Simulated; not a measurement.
# Electron bands of La₂O₃

La₂O₃ in the trigonal space group P3̄m1, a = 3.906 Å and c = 6.040 Å. These bands were computed with r²SCAN (a plane-wave cutoff of 600 eV and 6 × 6 × 4 k-points). Dots are the computed points. Zero is the top of the valence band.

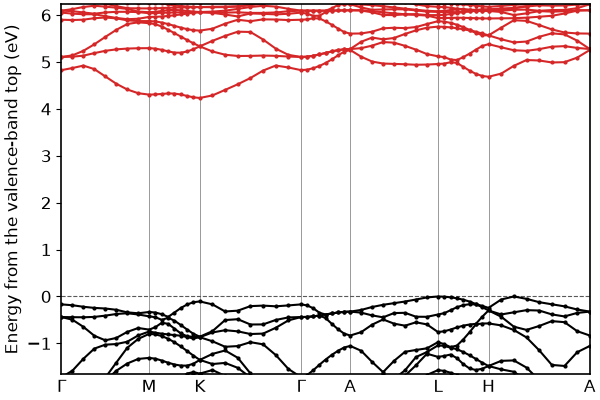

On the lines shown, the highest filled state is at L, the lowest empty one at K. The gap between them is 4.23 eV and indirect; the smallest vertical gap is 4.34 eV, at K.

```
point  highest filled (eV)  lowest empty (eV)  difference (eV)
    Γ                −0.17               4.83             5.00
    M                −0.33               4.30             4.63
    K                −0.11               4.23             4.34
    A                −0.32               5.26             5.58
    L                 0.00               4.96             4.96
    H                −0.24               4.69             4.93
```

Cost of the run (SCF, dense-mesh levels and bands, from a saved state, r2SCAN, La2O3, 5 atoms, k-mesh 6×6×4, cutoff 600 eV, dense mesh 12×12×8): 12 s of wall time on 4 threads of Arm Neoverse V2, shared host. The earlier runs whose files it reads are not counted.
